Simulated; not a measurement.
# Cu3SbS4: unfolded bands, part 2 of 2

Aim: the bands of Cu3SbS4 unfolded onto the small cell's zone, to see what the superstructure does to them. Spin–orbit coupling is left out of the bands unless a step names it.

DFT, LDA, plane-wave PAW, default files, scalar-relativistic.

So far: The structure; Effective bands.

### Step 2. Effective bands (continued)

Shapes are the site's partial DOS without matrix elements, which overweights lines from ligand s bands. The intensity by emission energy less the core level's binding energy, zero at the Fermi level; read off at these points; values in % of the unpolarised maximum:

```csv
emission energy less the core level's binding energy (eV),Cu L-alpha,S K-beta,"S K-beta, E along x","S K-beta, E along y","S K-beta, E along z","S L2,3"
-16.0,0.239,0.787,0.787,0.787,0.788,11.1
-15.0,0.365,1.34,1.35,1.35,1.34,34.5
-14.0,0.586,1.32,1.32,1.32,1.33,71.0
-13.0,0.654,1.27,1.27,1.27,1.28,72.1
-12.0,0.489,1.50,1.49,1.49,1.51,17.2
-11.0,0.533,2.39,2.37,2.37,2.42,7.58
-10.0,0.755,5.61,5.56,5.56,5.73,10.5
-9.0,0.981,6.89,6.84,6.84,6.98,10.1
-8.0,1.26,6.85,6.83,6.83,6.88,2.77
-7.0,2.20,16.6,16.6,16.6,16.7,1.89
-6.0,5.22,50.4,50.1,50.1,51.1,4.01
-5.0,11.9,73.0,73.8,73.8,71.4,4.39
-4.2,27.1,99.7,99.4,99.4,100,2.60
-4.0,28.8,95.2,94.9,94.9,95.8,1.89
-3.0,37.6,26.2,26.2,26.2,26.2,1.21
-2.2,99.6,24.2,24.2,24.2,24.1,5.94
-2.0,94.1,27.2,27.3,27.3,27.1,8.43
-1.0,44.1,42.7,43.2,43.2,41.8,6.72
0.0,12.3,17.5,17.8,17.8,16.6,0.765
1.0,3.55,4.08,4.13,4.13,3.98,0.325
```

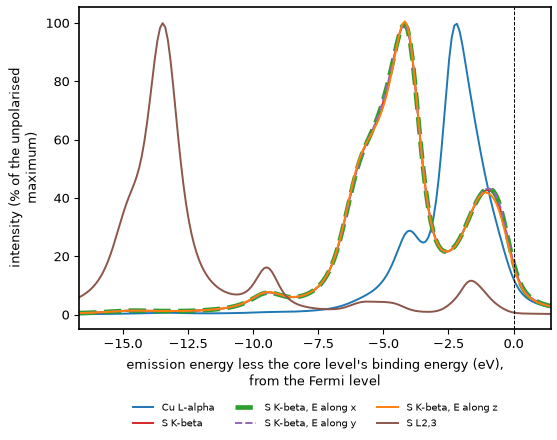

Intensity against emission energy less the core level's binding energy.

Window up to 4.6 eV. Shell moments, by row:

```csv
element,shell,occupied states an atom,centre of occupied part (eV),rms width of occupied part (eV),centre up to the window's top (eV),rms width up to the window's top (eV)
Sb,5s,1.506,-10.64,3.901,-8.024,5.921
Sb,5p,2.484,-6.788,3.979,-1.828,5.411
Cu,4s,0.6312,-7.677,4.295,-2.108,6.564
Cu,4p*,0.2429,-2.618,1.99,2.374,2.793
Cu,3d,9.778,-2.397,1.385,-2.332,1.474
S,3s,1.783,-12.47,3.248,-11.19,5.243
S,3p,4.718,-4.142,2.138,-3.18,3.06
```

The broadened DOS, unweighted empty DOS by E, zero at the Fermi level; read off at these points:

```csv
E (eV),"broadened DOS, unweighted empty DOS (states/eV/cell)"
-0.93,0
-0.53,0.00190
-0.12,0.122
-0.03,0.257
0.28,1.27
0.57,2.57
0.68,2.68
0.97,1.49
1.38,0.254
1.77,1.42
2.17,4.31
2.48,5.78
2.58,5.60
2.88,3.60
3.27,1.60
3.67,1.60
4.08,3.30
```

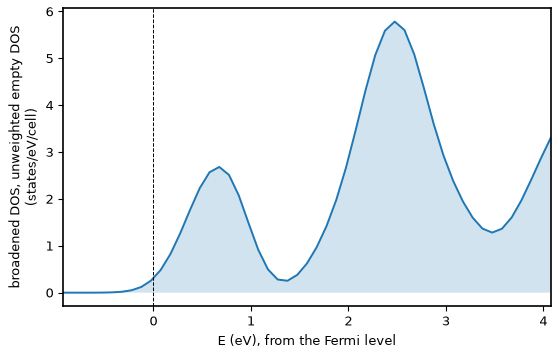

Broadened DOS, unweighted empty DOS against E.

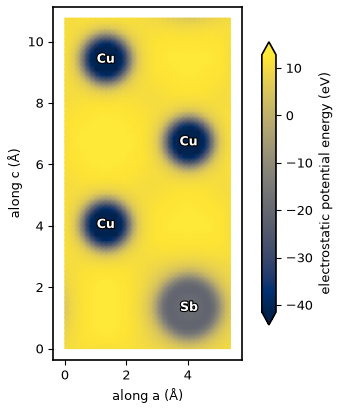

Electrostatic potential energy in the ac plane of the conventional cell at fractional y = 0.000, with atoms of Sb and Cu within 0.2 Å of it. With pseudopotentials it is smooth inside the atoms' cores, unlike the true potential. The map starts off the cell's origin, so that atoms lie inside it.

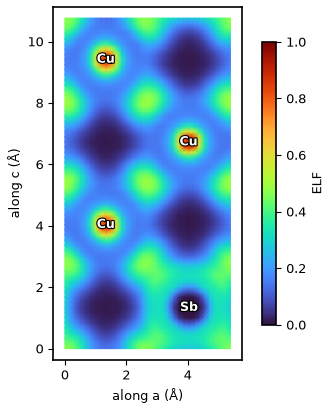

ELF in the ac plane of the conventional cell at fractional y = 0.000, with atoms of Sb and Cu within 0.2 Å of it. It is the smooth field of the valence electrons, not physical close to the nuclei. The map starts off the cell's origin, so that atoms lie inside it.

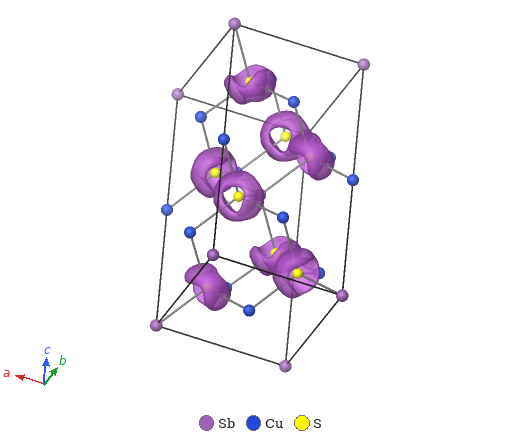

Surface of ELF = 0.81. Bonds to atoms that aren't drawn are left out.

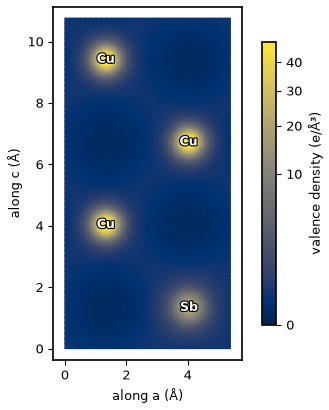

Valence density in the ac plane of the conventional cell at fractional y = 0.000, with atoms of Sb and Cu within 0.2 Å of it. It is the smooth field of the valence electrons, not physical close to the nuclei. The map starts off the cell's origin, so that atoms lie inside it. The colour scale is stretched toward low values.

Recipe: projected DOS times atomic cross section and asymmetry factor (linear light, 30° from the polarisation), occupied states only, Fermi edge at 300 K, a Lorentzian width of 0.05 eV growing by 0.08 eV per eV of binding energy, and a resolution of 0.2 eV. Curves are cut 10 eV under the photon energy, above any shell that the free atom's threshold puts out of reach, or at the lower edge of the window: 11.2 eV at 21.2 eV, 16.7 eV at 40.8 eV, 16.7 eV at 1253.6 eV, 16.7 eV at 1486.7 eV and 16.7 eV at 9251.7 eV. A star in tables and legends marks shells that hold the states left over by the projection (1.1 % of the filled ones), a stand-in for orbitals that the files don't project on. Matrix elements of the solid and inelastic losses aren't modelled, nor non-dipole terms, which matter above 3 keV.

Share of each shell in the spectrum's area (%), by photon energy:

```csv
shell,21.2 eV,40.8 eV,1253.6 eV,1486.7 eV,9251.7 eV
Sb 5s,0.0,0.4,2.8,3.6,22.0
Sb 5p,6.0,1.3,3.0,3.8,10.7
Cu 4s,0.1,0.4,1.4,1.8,7.1
Cu 3d,29.8,81.9,60.6,55.4,6.4
S 3s,0.0,8.8,19.6,23.0,50.1
S 3p,64.0,7.2,12.2,12.0,3.6
```

Cross sections used, in Mb an electron:

```csv
shell,21.2 eV,40.8 eV,1253.6 eV,1486.7 eV,9251.7 eV
Sb 5s,0.016,0.051,9.8e-4,7.3e-4,2.1e-5
Sb 5p,0.97,0.11,6.8e-4,5.0e-4,7.5e-6
Cu 4s,0.027,0.035,3.9e-4,2.8e-4,5.4e-6
Cu 3d,0.80,1.00,0.0014,8.0e-4,5.7e-7
S 3s,-,0.21,0.0014,9.8e-4,1.0e-5
S 3p,1.1,0.14,4.3e-4,2.5e-4,5.0e-7
```

States with weight above 0.08 nearest the zero at Γ of the zone, within the window kept, -6.6 to 4.9 eV (levels that the program groups as degenerate share a row):

```csv
E (eV),"weight, total"
-2.37,0.21
-2.29,0.42
-2.25,0.71
-1.56,0.09
-0.26,0.57
-0.02,0.81
0.00,1.68
1.45,0.15
2.84,0.75
2.89,0.32
```

States with weight above 0.08 nearest the zero at X of the zone, within the window kept, -6.6 to 4.9 eV (levels that the program groups as degenerate share a row):

```csv
E (eV),"weight, total"
-2.16,0.31
-2.16,0.62
-2.13,0.49
-2.10,0.27
-1.66,0.50
-1.48,0.13
-1.25,0.39
-1.25,0.18
0.87,0.23
1.62,0.80
```

States with weight above 0.08 nearest the zero at U of the zone, within the window kept, -6.6 to 4.9 eV (levels that the program groups as degenerate share a row):

```csv
E (eV),"weight, total"
-2.13,0.36
-2.04,0.49
-1.76,0.38
-1.68,0.08
-1.54,0.14
-1.37,0.28
-1.20,0.25
-0.82,0.10
0.73,0.16
2.13,0.49
```

States with weight above 0.08 nearest the zero at K of the zone, within the window kept, -6.6 to 4.9 eV (levels that the program groups as degenerate share a row):

```csv
E (eV),"weight, total"
-2.29,0.14
-2.27,0.23
-2.24,0.33
-2.24,0.31
-1.87,0.52
-1.85,0.38
-1.56,0.25
-1.36,0.17
-1.01,0.29
0.54,0.21
```

The DOS rests on a finite mesh, so a small value at the Fermi level is uncertain. At the Fermi level the DOS is 0.15 states/eV a cell, a small value.

### Step 3. Results

```yaml
least_gap_of_the_main_run_on_its_meshes_and_path: under 0.05 eV or none
weight_of_the_stored_levels_near_the_edges_6_ev_each_way_at_most_held_by_levels_of_under_half_a_state: 65 %, in 26.1 levels a point
strongest_listed_peak_within_13_ev_of_the_zero_at_1486p7_ev: 2.3 eV binding, mostly Cu 3d
strongest_listed_peak_within_13_ev_of_the_zero_at_21p2_ev: 4.0 eV binding, mostly S 3p
cu_3d_centre_of_the_filled_part: -2.40 eV (9.8 states an atom)
```

In words: In Cu3SbS4, 8 % of the unfolded weight of the stored levels near the edges (6 eV each way at most) lies in levels of weight 0.8 or more, which follow one band of the small cell, and 65 % in levels under 0.5; close or degenerate levels can share a band's weight without a visible splitting, and the cell has no clear gap on its mesh. At 21.2 eV the valence spectrum has its highest listed peaks within 10.8 eV at 1.2 eV (S 3p), 1.7 eV (Cu 3d), 2.3 eV (Cu 3d), 4.0 eV (S 3p) and 5.8 eV (S 3p). At 1486.7 eV the valence spectrum has its highest listed peaks within 13 eV at 1.8 eV (Cu 3d), 2.3 eV (Cu 3d) and 4.0 eV (Cu 3d). The shell named is the one with most of the intensity, cross sections included, not always the one with most states there. In the main run, from 1486.7 eV towards hard X-rays the S 3s share grows by 27 points, as its cross section falls more slowly with photon energy than those of the shells it gains on. The run has no spin polarisation and ends without a clear gap; a semilocal functional can close a small gap by letting bands overlap. Spin–orbit coupling is left out, which matters for the heavy atoms here. The cell isn't relaxed at this level (forces up to 0.93 eV/Å). The small cell is a construct: the lattice that results if the sites told apart by the superstructure are taken as alike. No such crystal need exist. Point labels of the unfolded spectra are those of the small cell's ideal zone; band tables of other cells use their own zones, and a strained cell shifts the points a little. In an ordered cell, fractional weights come from the new period, which folds the small cell's bands onto each other and mixes them.

Cost of the run (SCF, states at listed k-points, bands and DOS, LDA, Cu3SbS4, 8 atoms, k-mesh 6×6×6, cutoff 420 eV, dense mesh 10×10×10): 1.7 min of wall time on 2 threads of Arm Neoverse V2, shared host.

[Logs are printed without paths, hosts, clocks, repeated set-up lines and the standing remarks that a program may print on its own settings, such as how far it seeks lower states.]

[Hosts, paths, dates, database ids (printed as entryN), source tags and the programs' standing remarks are cut or masked in the printed files.]

[Maps of the electrostatic potential energy from the program leave out the sawtooth potential of an applied field or a dipole correction, so their vacuum need not be flat; work functions include it.]
